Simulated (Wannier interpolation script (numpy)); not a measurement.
# Anomalous Hall conductivity of GaFe₃ by two programs

GaFe₃ in the cubic space group Fm3̄m, with a = 5.783 Å. The same cell went through two programs with PBE and spin–orbit coupling: the unnamed code with norm-conserving potentials and a cutoff of 980 eV, Quantum ESPRESSO with norm-conserving potentials and 1048 eV. Both sets of Wannier functions (4 × 4 × 4 k-points) were summed by one script, so the plot compares the states and their Wannier functions, not the sum. Counted along the magnetisation, which points along a body diagonal of the cube, with Fermi occupations at 300 K.

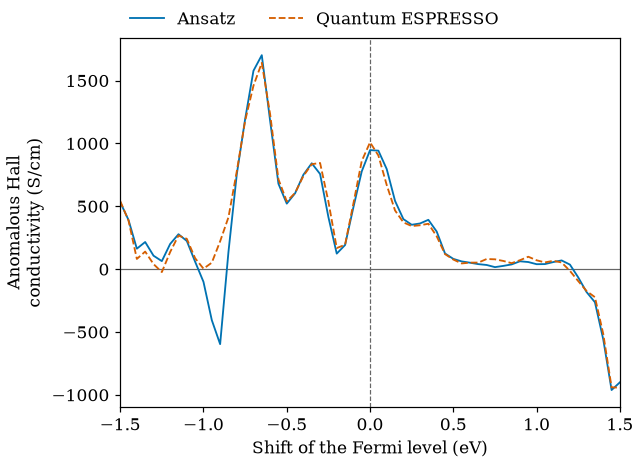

At the Fermi level the anomalous Hall conductivity is 947 with the unnamed code and 1010 S/cm with Quantum ESPRESSO. Over the range shown the curves lie at most 818 S/cm apart, at −0.90 eV, or 48 % of the largest value. Impurity scattering (skew scattering, side jump) isn't included.

Values given without a source come from calculations.

Wall times in the study that this comes from, which may hold more runs than are used here (PBE, spin-orbit, GaFe3, 4 atoms), on shared hosts:

| program | run | k-mesh | cutoff | hardware | wall time |
| --- | --- | --- | --- | --- | --- |
| Wannier interpolation script | sums over meshes up to 64×64×64 | 4×4×4 | 980 eV | 8 threads of Arm Neoverse N1 | 4.4 min |
| Quantum ESPRESSO's pw.x | SCF | 6×6×6 | 1047.6 eV | 8 MPI ranks of Arm Neoverse N1 | 3.6 min |
| Quantum ESPRESSO's pw.x | states at fixed density | 4×4×4 | 1047.6 eV | 8 MPI ranks of Arm Neoverse N1 | 6.4 min |
| Wannier interpolation script | sums over meshes up to 64×64×64 | 4×4×4 | 1047.6 eV | 8 threads of Arm Neoverse N1 | 4 min |

Each time is that of one step. Some steps read the files of earlier runs, which need not all be listed here.
